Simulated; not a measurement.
# GaN (P6_3mc): V_N, q = +1

How does the lattice of GaN (P6_3mc) respond to V_N at charge +1, and which states lie at the filling edge? The model is a cell of 32 host atoms with 1 N taken out.

Program: an electronic-structure code. Level of theory: plane-wave PAW DFT, r2SCAN; relaxation and single points of a defect supercell at fixed charge in a uniform background. Results are calculated unless marked as measured.

## Step 1: The starting structure

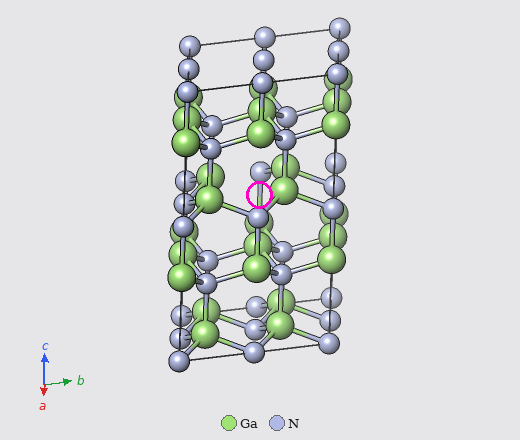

The cell as given, slightly off an axis (gallium green, nitrogen light blue). A ring marks the centre wherever it is empty. Bonds to atoms that aren't drawn are left out. Some periodic images of atoms are drawn too.

The cell holds 31 atoms: 16 Ga and 15 N. Its edges and angles: a = 6.367 Å, b = 6.367 Å, c = 10.368 Å, α = 90.0°, β = 90.0°, γ = 120.0°. It derives from GaN (space group P6_3mc). Nearest the centre at fractional (0.333, 0.667, 0.438): Ga2 at 1.95 Å, Ga25 at 1.95 Å, Ga10 at 1.95 Å, Ga9 at 1.95 Å, N27 at 3.18 Å, N4 at 3.18 Å, N11 at 3.18 Å, N8 at 3.18 Å. The cell carries charge +1.

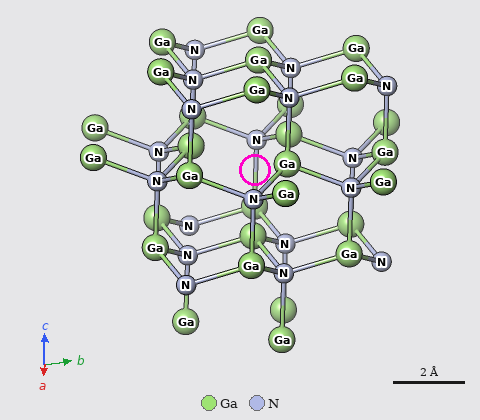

The atoms within 5 Å of the centre. A ring marks the centre wherever it is empty.

As a file:

```xyz
31
Lattice="6.3665 0.0000 0.0000 -3.1833 5.5136 0.0000 0.0000 0.0000 10.3677" Properties=species:S:1:pos:R:3 pbc="T T T"
Ga    1.5916    0.9189    2.5873
Ga    0.0000    1.8379    5.1792
N     1.5916    0.9189    4.5405
N     0.0000    1.8379    1.9486
Ga    1.5916    0.9189    7.7711
Ga    0.0000    1.8379   10.3630
N     1.5916    0.9189    9.7243
N     0.0000    1.8379    7.1324
Ga    0.0000    3.6757    2.5873
Ga   -1.5916    4.5947    5.1792
N    -1.5916    4.5947    1.9486
Ga    0.0000    3.6757    7.7711
Ga   -1.5916    4.5947   10.3630
N     0.0000    3.6757    9.7243
N    -1.5916    4.5947    7.1324
Ga    4.7749    0.9189    2.5873
Ga    3.1833    1.8379    5.1792
N     4.7749    0.9189    4.5405
N     3.1833    1.8379    1.9486
Ga    4.7749    0.9189    7.7711
Ga    3.1833    1.8379   10.3630
N     4.7749    0.9189    9.7243
N     3.1833    1.8379    7.1324
Ga    3.1833    3.6757    2.5873
Ga    1.5916    4.5947    5.1792
N     3.1833    3.6757    4.5405
N     1.5916    4.5947    1.9486
Ga    3.1833    3.6757    7.7711
Ga    1.5916    4.5947   10.3630
N     3.1833    3.6757    9.7243
N     1.5916    4.5947    7.1324
```

The host's dielectric constants go in as inputs: (5.83, 5.83, 6.02) for the electrons alone, (10.10, 10.10, 11.19) with the ions, computed on the host (DFPT, PBEsol, on the r2SCAN cell), and a cell off the functional's own equilibrium shifts the ionic part.

The cell's shortest repeat is 6.4 Å.

## Step 2: Geometry, r2SCAN

Each atom starts 0.05 Å or so off its site in a random direction: a symmetric start keeps its symmetry, and would miss off-centre moves and Jahn–Teller distortions. Forces are taken on a 2×2×2 shifted mesh. The cell holds 1 electron fewer than the neutral one, with a uniform background that keeps it neutral on the whole.

Input file qp1.relax/input.yaml:

```yaml
crystal:
  lattice:
    - [6.36654509, 0.0, 0.0]
    - [-3.18327254, 5.51358978, 0.0]
    - [0.0, 0.0, 10.36766323]
  atoms:
    - { symbol: Ga, position: [0.33333333, 0.16666667, 0.24955312] }
    - { symbol: Ga, position: [0.16666667, 0.33333333, 0.49955312] }
    - { symbol: "N", position: [0.33333333, 0.16666667, 0.43794688] }
    - { symbol: "N", position: [0.16666667, 0.33333333, 0.18794688] }
    - { symbol: Ga, position: [0.33333333, 0.16666667, 0.74955312] }
    - { symbol: Ga, position: [0.16666667, 0.33333333, 0.99955312] }
    - { symbol: "N", position: [0.33333333, 0.16666667, 0.93794688] }
    - { symbol: "N", position: [0.16666667, 0.33333333, 0.68794688] }
    - { symbol: Ga, position: [0.33333333, 0.66666667, 0.24955312] }
    - { symbol: Ga, position: [0.16666667, 0.83333333, 0.49955312] }
    - { symbol: "N", position: [0.16666667, 0.83333333, 0.18794688] }
    - { symbol: Ga, position: [0.33333333, 0.66666667, 0.74955312] }
    - { symbol: Ga, position: [0.16666667, 0.83333333, 0.99955312] }
    - { symbol: "N", position: [0.33333333, 0.66666667, 0.93794688] }
    - { symbol: "N", position: [0.16666667, 0.83333333, 0.68794688] }
    - { symbol: Ga, position: [0.83333333, 0.16666667, 0.24955312] }
    - { symbol: Ga, position: [0.66666667, 0.33333333, 0.49955312] }
    - { symbol: "N", position: [0.83333333, 0.16666667, 0.43794688] }
    - { symbol: "N", position: [0.66666667, 0.33333333, 0.18794688] }
    - { symbol: Ga, position: [0.83333333, 0.16666667, 0.74955312] }
    - { symbol: Ga, position: [0.66666667, 0.33333333, 0.99955312] }
    - { symbol: "N", position: [0.83333333, 0.16666667, 0.93794688] }
    - { symbol: "N", position: [0.66666667, 0.33333333, 0.68794688] }
    - { symbol: Ga, position: [0.83333333, 0.66666667, 0.24955312] }
    - { symbol: Ga, position: [0.66666667, 0.83333333, 0.49955312] }
    - { symbol: "N", position: [0.83333333, 0.66666667, 0.43794688] }
    - { symbol: "N", position: [0.66666667, 0.83333333, 0.18794688] }
    - { symbol: Ga, position: [0.83333333, 0.66666667, 0.74955312] }
    - { symbol: Ga, position: [0.66666667, 0.83333333, 0.99955312] }
    - { symbol: "N", position: [0.83333333, 0.66666667, 0.93794688] }
    - { symbol: "N", position: [0.66666667, 0.83333333, 0.68794688] }
  host:
    repeats: [2, 2, 2]
    atoms:
      - { symbol: Ga, position: [0.66666667, 0.33333333, 0.49910624] }
      - { symbol: Ga, position: [0.33333333, 0.66666667, 0.99910624] }
      - { symbol: "N", position: [0.66666667, 0.33333333, 0.87589376] }
      - { symbol: "N", position: [0.33333333, 0.66666667, 0.37589376] }
total_charge: 1
basis:
  ecutwfc: 500
  xc_grid: 2
hamiltonian:
  xc: r2scan
  pseudopotentials: { kind: paw, paw: { folder: soft_1 } }
kpoints:
  mp_grid: { grid: [2, 2, 2], shift: [0.5, 0.5, 0.5] }
scf:
  occupations: { method: fixed }
  max_iter: 60
output:
  forces: true
  charged_corrections:
    epsilon: [5.83, 5.83, 6.02]
    static_epsilon: [10.1, 10.1, 11.19]
    defect_position: [0.333333, 0.666667, 0.437947]
relax:
  f_tol: 0.02
  max_steps: 80
  random_displacement: { amplitude: 0.05, seed: 8027 }
checkpoint:
  write: "../qp1.relax.run"
  compress: false
  write_wavefunctions: true
  write_every: 100000
```

Started as:

```
$ dft run input.yaml --threads 4 --pin off --max-ram 7536MiB --backend cpu --events-out ev --progress --plain --runs-dir out
```

Numbers of over 12 decimals in the logs are rounded to 6 here.

Output:

```text
[... repeated set-up lines and file paths are left out, and long positions are rounded to six places ...]
Engine: dft, x86_64-unknown-linux-gnu
Pseudopotentials: kind: paw
Pseudopotential: Ga, paw, valence charge 13, recommended cutoff 500 eV (meta_gga), soft_1/Ga.paw
Pseudopotential: N, paw, valence charge 5, recommended cutoff 500 eV (meta_gga), soft_1/N.paw
Functional definition: r2SCAN
  parameter k0 = 0.174
  parameter k1 = 0.065
  parameter a1 = 4.9479
  exchange = r2scan_x(k0 = k0, k1 = k1, a1 = a1)
  correlation = r2scan_c
Crystal: 31 atoms, lattice volume = 363.931 Å³
Basis set: ecut = 500 eV, 9211 PW (Γ), exchange–correlation on 96×96×160 points (8 copies of the dense FFT grid, shifted against one another)
Bands: 172, of which v1, the nominal top of the filled ones, is band 141 counted from 1 (140 counted from 0)
Symmetry: 1 space group operations
k-points: 4 of 8 (time reversal used)
Non-local potential: Ga, projectors of the file, l = 0: 2, l = 1: 2, l = 2: 3, l = 3: 1
Non-local potential: N, projectors of the file, l = 0: 2, l = 1: 2, l = 2: 1
PAW form: soft (Blöchl's): semilocal exchange-correlation on the pseudo side does not see the compensation charge
PAW frozen core: Ga, regenerated for the run's functional (the file was generated under x = pbe(κ = 0.804, μ = 0.219515), c = pbe(β = 0.066725))
PAW frozen core: N, regenerated for the run's functional (the file was generated under x = pbe(κ = 0.804, μ = 0.219515), c = pbe(β = 0.066725))
PAW one-centre angular grid: Ga, 590 points (default); XC on 160 Gauss nodes
PAW one-centre angular grid: N, 302 points (default); XC on 160 Gauss nodes
Initial density: superposition of atomic densities (chi_scale 0.1, normalization cell, long waves kept (reshape's long-wave potential 0.44 eV rms))
Initial wavefunctions: pseudopotential atomic-orbital guess
Functional: x = r2scan, c = r2scan; τ floored in thin density (d = 2e-4 eV/Å³)
SCF iter   1: F=—  HF=-66453.392348 eV  |F-HF|=—  |Δ(HF+E_count)|=         —  Δρ=1.22e-1  dr2=4.04e1  dr2_τ=4.14e0  ethr=3.10e-3  ⟨swp⟩=4.0  Hψ=1798  notcnv=0  defer=108
preconditioner: auto → Resta (q_TF=auto, 2.615 Å⁻¹)  ε∞=4.3  [insulator: Δε(μ)=2.810 eV  Ē_g=17.917 eV  n_scr=110 (ndim 8)  ℏωp=32.7 eV  f_vac=0.000  ε∞_Penn≈4.3]
SCF iter   2: F=—  HF=-66444.225467 eV  |F-HF|=—  |Δ(HF+E_count)|=    9.17e0  Δρ=5.32e-2  dr2=5.56e0  dr2_τ=5.80e-1  ethr=3.10e-3  ⟨swp⟩=2.8  Hψ=1338  notcnv=0  defer=114
SCF iter   3: F=—  HF=-66444.421768 eV  |F-HF|=—  |Δ(HF+E_count)|=   1.96e-1  Δρ=1.82e-2  dr2=9.41e-1  dr2_τ=6.43e-2  ethr=1.97e-3  ⟨swp⟩=2.0  Hψ=676  notcnv=0  defer=114
SCF iter   4: F=—  HF=-66444.347000 eV  |F-HF|=—  |Δ(HF+E_count)|=   7.48e-2  Δρ=4.38e-3  dr2=4.26e-2  dr2_τ=1.61e-3  ethr=3.34e-4  ⟨swp⟩=3.0  Hψ=1152  notcnv=0  defer=116
SCF iter   5: F=—  HF=-66444.373486 eV  |F-HF|=—  |Δ(HF+E_count)|=   2.65e-2  Δρ=1.47e-3  dr2=8.16e-3  dr2_τ=9.74e-4  ethr=1.51e-5  ⟨swp⟩=2.2  Hψ=1153  notcnv=0  defer=116
SCF iter   6: F=—  HF=-66444.370631 eV  |F-HF|=—  |Δ(HF+E_count)|=   2.86e-3  Δρ=3.95e-4  dr2=5.62e-4  dr2_τ=3.41e-5  ethr=2.89e-6  ⟨swp⟩=2.0  Hψ=1240  notcnv=0  defer=116
SCF iter   7: F=—  HF=-66444.370871 eV  |F-HF|=—  |Δ(HF+E_count)|=   2.40e-4  Δρ=1.37e-4  dr2=6.21e-5  dr2_τ=4.55e-6  ethr=1.99e-7  ⟨swp⟩=2.0  Hψ=1144  notcnv=0  defer=116
SCF iter   8: F=—  HF=-66444.370890 eV  |F-HF|=—  |Δ(HF+E_count)|=   1.96e-5  Δρ=6.59e-5  dr2=1.35e-5  dr2_τ=1.67e-6  ethr=3.55e-9  ⟨swp⟩=4.2  Hψ=2397  notcnv=0
SCF iter   9: F=-66444.370885 eV  HF=-66444.370885 eV  |F-HF|=7.51e-8  |Δ(HF+E_count)|=   4.93e-6  Δρ=1.60e-5  dr2=9.12e-7  dr2_τ=3.86e-8  ethr=3.55e-9  ⟨swp⟩=4.0  Hψ=2185  notcnv=0
SCF 1 converged in 9 iterations: F = -66444.370885 eV  dr2 = 9.12e-7
  greatest PAW one-centre occupation: 0.994 electrons in one spin orbital (limit 2), on the Ga atom at site 23 (counted from 0), in its partial waves of l = 2
relax step   1: F+E_penalty+E_count = -66444.37088540 eV  Δ(F+E_penalty+E_count) = +0.000e0 eV  max|allowed force component| = 1.731e0 eV/Å  Δτ_max = 0.0000 Å  (9 SCF iters, dr2 threshold 1.00e-5 eV, accepted)
[... the SCF cycles and remarks between the steps are left out from here to the last step ...]
relax step   2: F+E_penalty+E_count = -66444.99342874 eV  Δ(F+E_penalty+E_count) = -6.225e-1 eV  max|allowed force component| = 8.120e-1 eV/Å  Δτ_max = 0.1111 Å  (6 SCF iters, dr2 threshold 1.00e-4 eV, accepted)
relax step   3: F+E_penalty+E_count = -66445.17585827 eV  Δ(F+E_penalty+E_count) = -1.824e-1 eV  max|allowed force component| = 1.067e-1 eV/Å  Δτ_max = 0.0435 Å  (6 SCF iters, dr2 threshold 4.12e-5 eV, accepted)
relax step   4: F+E_penalty+E_count = -66445.17906258 eV  Δ(F+E_penalty+E_count) = -3.204e-3 eV  max|allowed force component| = 2.635e-2 eV/Å  Δτ_max = 0.0395 Å  (7 SCF iters, dr2 threshold 7.11e-7 eV, accepted)
relax step   5: F+E_penalty+E_count = -66445.17931532 eV  Δ(F+E_penalty+E_count) = -2.527e-4 eV  max|allowed force component| = 2.428e-2 eV/Å  Δτ_max = 0.0233 Å  (8 SCF iters, accepted)
SCF iter   1: F=—  HF=-66445.176397 eV  |F-HF|=—  |Δ(HF+E_count)|=         —  Δρ=1.84e-3  dr2=5.05e-3  dr2_τ=7.77e-3  ethr=2.25e-5  ⟨swp⟩=5.0  Hψ=1578  notcnv=0  defer=116
SCF iter   2: F=—  HF=-66445.179654 eV  |F-HF|=—  |Δ(HF+E_count)|=   3.26e-3  Δρ=9.19e-4  dr2=9.38e-4  dr2_τ=1.59e-5  ethr=1.79e-6  ⟨swp⟩=2.5  Hψ=1326  notcnv=0  defer=116
SCF iter   3: F=—  HF=-66445.179705 eV  |F-HF|=—  |Δ(HF+E_count)|=   5.14e-5  Δρ=1.58e-4  dr2=5.48e-5  dr2_τ=4.31e-6  ethr=3.33e-7  ⟨swp⟩=2.0  Hψ=1146  notcnv=0  defer=116
SCF iter   4: F=—  HF=-66445.179592 eV  |F-HF|=—  |Δ(HF+E_count)|=   1.13e-4  Δρ=6.17e-5  dr2=1.20e-5  dr2_τ=1.31e-6  ethr=1.94e-8  ⟨swp⟩=2.0  Hψ=1144  notcnv=0  defer=108
SCF iter   5: F=—  HF=-66445.179591 eV  |F-HF|=—  |Δ(HF+E_count)|=   4.25e-7  Δρ=2.56e-5  dr2=2.02e-6  dr2_τ=9.68e-8  ethr=4.27e-9  ⟨swp⟩=2.0  Hψ=1144  notcnv=0  defer=108
SCF iter   6: F=—  HF=-66445.179591 eV  |F-HF|=—  |Δ(HF+E_count)|=   1.22e-7  Δρ=6.72e-6  dr2=1.48e-7  dr2_τ=7.76e-9  ethr=7.15e-10  ⟨swp⟩=2.0  Hψ=1142  notcnv=0  defer=109
SCF iter   7: F=-66445.179591 eV  HF=-66445.179591 eV  |F-HF|=1.17e-8  |Δ(HF+E_count)|=   1.04e-7  Δρ=3.81e-6  dr2=4.20e-8  dr2_τ=5.15e-9  ethr=3.55e-11  ⟨swp⟩=4.0  Hψ=2379  notcnv=0
SCF 6 converged in 7 iterations: F = -66445.179591 eV  dr2 = 4.20e-8
relax step   6: F+E_penalty+E_count = -66445.17959139 eV  Δ(F+E_penalty+E_count) = -2.761e-4 eV  max|allowed force component| = 1.241e-2 eV/Å  Δτ_max = 0.0139 Å  (7 SCF iters, accepted)
NSCF: frozen V_eff on 4 k-points
the band table was solved once a step of the walk had ended and its energy, with any forces and stress, was formed, with the checks that follow a solve (3022 applications of the Hamiltonian). They found nothing against the state; [...]
iter 1 solved again at ethr=1.49e-11 eV; its pass at ethr=3.10e-3 eV (dr2=4.20e-8 eV) is discarded
SCF iter   1: F=—  HF=-66445.179591 eV  |F-HF|=—  |Δ(HF+E_count)|=         —  Δρ=3.81e-6  dr2=4.20e-8  dr2_τ=5.15e-9  ethr=1.49e-11  ⟨swp⟩=1.0  Hψ=1912  notcnv=0
SCF iter   2: F=-66445.179591 eV  HF=-66445.179591 eV  |F-HF|=7.51e-9  |Δ(HF+E_count)|=   4.80e-9  Δρ=1.83e-6  dr2=8.44e-9  dr2_τ=9.00e-10  ethr=1.49e-11  ⟨swp⟩=4.0  Hψ=1898  notcnv=0
SCF 7 converged in 2 iterations: F = -66445.179591 eV  dr2 = 8.44e-9
NSCF: frozen V_eff on 4 k-points
the band table was solved once a step of the walk had ended and its energy, with any forces and stress, was formed, with the checks that follow a solve (2205 applications of the Hamiltonian). They found nothing against the state; [...]
SCF converged after 2 iterations
Free energy (F): -66445.179591 eV
Harris-Foulkes:  -66445.179591 eV  (|F-HF|=7.51e-9)
Internal energy: -66445.179591 eV  (E = F + TS)
E sigma→0 (E₀):  -66445.179591 eV
Fermi energy:    9.251736 eV
--- Per-component energies (eV) ---
  E_band       = -321.586770
  E_kinetic    = 3699.902010
  E_local      = -22938.181809  (includes V_loc(G=0)·N_el)
  E_nonlocal   = -888.051186
  E_hartree    = 14514.979690
  E_xc         = -1782.292165
  E_vxc        = -2139.370505  (∫ρ·V_xc dr)
  E_paw        = -34126.512192  (= ΣΔE_a)
  E_vpaw       = -7202.286567  (= ΣTr[D̂ρ^β])
  E_aug_tail   = 0.000403  (compensation charges beyond the density's cutoff)
  E_vtau       = 116.441631  (kinetic-family band-sum trace: ∫τ·v_τ [+ j·A + Jᵃ·Aᵃ] dr)
  E_ewald      = -24914.131825
  E_core_change = -10.892517  (= ΣΔE_core)
  E_smearing   = -0.000000  (= −TS)
  E_closure    = 0.000000  (closes the sum)
  E_deformation_potential = 17.792242  (in the stress; not in F)
  Σ components = -66445.179591   (vs F -66445.179591, Δ=0.00e0)
--- Forces (eV/Å), atoms counted from 1 ---
  atom   1  Ga    -0.00041095     0.00597312    -0.00044049
  atom   2  Ga    -0.00382639    -0.00627118    -0.00329329
  atom   3  N      0.00509662    -0.01239494     0.00361582
  atom   4  N     -0.00023876     0.00771755     0.01078783
  atom   5  Ga    -0.00159892     0.00244594     0.00645304
  atom   6  Ga     0.00148138    -0.00286231     0.00437872
  atom   7  N      0.00021236    -0.00002641    -0.00063378
  atom   8  N      0.00154950     0.01007627    -0.01016334
  atom   9  Ga     0.00138659     0.00564427    -0.00891450
  atom  10  Ga    -0.00987725    -0.00845295    -0.00274492
  atom  11  N     -0.00173220    -0.00267736     0.00123103
  atom  12  Ga     0.00124763    -0.00719153     0.00658995
  atom  13  Ga     0.00129487    -0.00000726    -0.00204471
  atom  14  N     -0.00052492     0.00489677    -0.00284840
  atom  15  N      0.00063275     0.00313854    -0.00005773
  atom  16  Ga     0.00140841     0.00647011     0.00115763
  atom  17  Ga    -0.00014416    -0.00160493     0.00003305
  atom  18  N     -0.00042081    -0.00630553     0.00378779
  atom  19  N     -0.00123297     0.00171415     0.00047268
  atom  20  Ga     0.00175516     0.00304643     0.00412232
  atom  21  Ga    -0.00016871    -0.00228551     0.00114510
  atom  22  N     -0.00070019     0.00022093     0.00039522
  atom  23  N      0.00058527     0.00467933    -0.00168959
  atom  24  Ga     0.00133136     0.00654223    -0.01055494
  atom  25  Ga     0.00576371    -0.00447558     0.00410768
  atom  26  N     -0.00586676    -0.00572655    -0.00055793
  atom  27  N      0.00019622    -0.00193489     0.00143741
  atom  28  Ga    -0.00040988    -0.00632517     0.00291762
  atom  29  Ga     0.00002423    -0.00109753    -0.00259346
  atom  30  N      0.00007375     0.00307164    -0.00518153
  atom  31  N      0.00327125     0.00439555     0.00239879
  max |Σ_I F_I| component: 3.31e-3 eV/Å
--- Charged-cell corrections in eV (Makov–Payne, q = +1.000 e, ε = [10.100, 10.100, 11.190]) ---
  F (periodic)     = -66445.179591  (uncorrected; the corrections below are reported, never added to it)
  E_corr1          = +0.249184  (monopole, q²α_M/2ε̄L, of the cell on which ε is isotropic)
  F Makov-Payne    = -66444.930407  (F + E_corr1; no measured alignment; for a localised charge, not one spread in a band: unchecked)
  no potential alignment in this run, which stands beside a crystal: run the host's input off dft write-host-input, and read the two finished runs by dft place-levels (neither reads a slab, a wire or a sheet, whose cell leaves a vacuum)
--- Band table (eV) ---
  k-point 0: bands = ["-7.1226", "-6.9004", "-6.8607", "-6.7746", [... 164 left out ...] "18.0423", "18.0779", "18.1119", "18.1845"]
  k-point 1: bands = ["-7.1226", "-6.9006", "-6.8608", "-6.7742", [... 164 left out ...] "18.0420", "18.0785", "18.1115", "18.1846"]
  [... further k-points left out ...]
--- Relaxed structure (6 steps of the walk, 6 accepted, 0 SCFs on fresh bases) ---
  F+E_penalty+E_count = -66445.17959139 eV   max|allowed force component| = 1.241e-2 eV/Å
  atoms:
    - { symbol: Ga, position: [0.337849, 0.170277, 0.248267] }
    - { symbol: Ga, position: [0.168287, 0.331694, 0.501043] }
    - { symbol: N, position: [0.338238, 0.170053, 0.437006] }
    - { symbol: N, position: [0.169061, 0.335670, 0.189161] }
    - { symbol: Ga, position: [0.337201, 0.169734, 0.749544] }
    - { symbol: Ga, position: [0.169203, 0.335195, 0.998011] }
    - { symbol: N, position: [0.335787, 0.168869, 0.937631] }
    - { symbol: N, position: [0.169727, 0.337102, 0.686930] }
    - { symbol: Ga, position: [0.335261, 0.669230, 0.240878] }
    - { symbol: Ga, position: [0.170206, 0.836130, 0.499974] }
    - { symbol: N, position: [0.168631, 0.836273, 0.189045] }
    - { symbol: Ga, position: [0.335697, 0.669449, 0.750560] }
    - { symbol: Ga, position: [0.168977, 0.836009, 0.998033] }
    - { symbol: N, position: [0.335940, 0.669010, 0.938432] }
    - { symbol: N, position: [0.169743, 0.835457, 0.686480] }
    - { symbol: Ga, position: [0.834903, 0.169877, 0.248548] }
    - { symbol: Ga, position: [0.670376, 0.335614, 0.501005] }
    - { symbol: N, position: [0.836502, 0.169411, 0.437256] }
    - { symbol: N, position: [0.669289, 0.335672, 0.187270] }
    - { symbol: Ga, position: [0.835073, 0.169818, 0.749735] }
    - { symbol: Ga, position: [0.669447, 0.335611, 0.998581] }
    - { symbol: N, position: [0.836255, 0.168587, 0.937747] }
    - { symbol: N, position: [0.669281, 0.335915, 0.687769] }
    - { symbol: Ga, position: [0.834622, 0.667027, 0.248418] }
    - { symbol: Ga, position: [0.674227, 0.837626, 0.500922] }
    - { symbol: N, position: [0.836214, 0.667796, 0.437101] }
    - { symbol: N, position: [0.668942, 0.835628, 0.189376] }
    - { symbol: Ga, position: [0.835424, 0.668085, 0.749543] }
    - { symbol: Ga, position: [0.669726, 0.835720, 0.998191] }
    - { symbol: N, position: [0.836103, 0.669255, 0.937663] }
    - { symbol: N, position: [0.667824, 0.835260, 0.686773] }
```

The job ended after 61 s (4 threads of Intel Xeon at 2.60GHz (Ice Lake), shared host; peak memory 2.1 GiB; 3.9 min of CPU time).

(Continued in part 2 of 2.)

[Logs are printed without paths, hosts, clocks, repeated set-up lines and the standing remarks that a program may print on its own settings, such as how far it seeks lower states.]

[Hosts, paths, dates, database ids (printed as entryN), source tags and the programs' standing remarks are cut or masked in the printed files.]

[A defect's name tells the site on which it was built; relaxed atoms can leave that site.]

[For some hosts the program warned that the k-mesh of the response run may be too coarse for force constants and the static dielectric constant; such warnings are not shown here.]
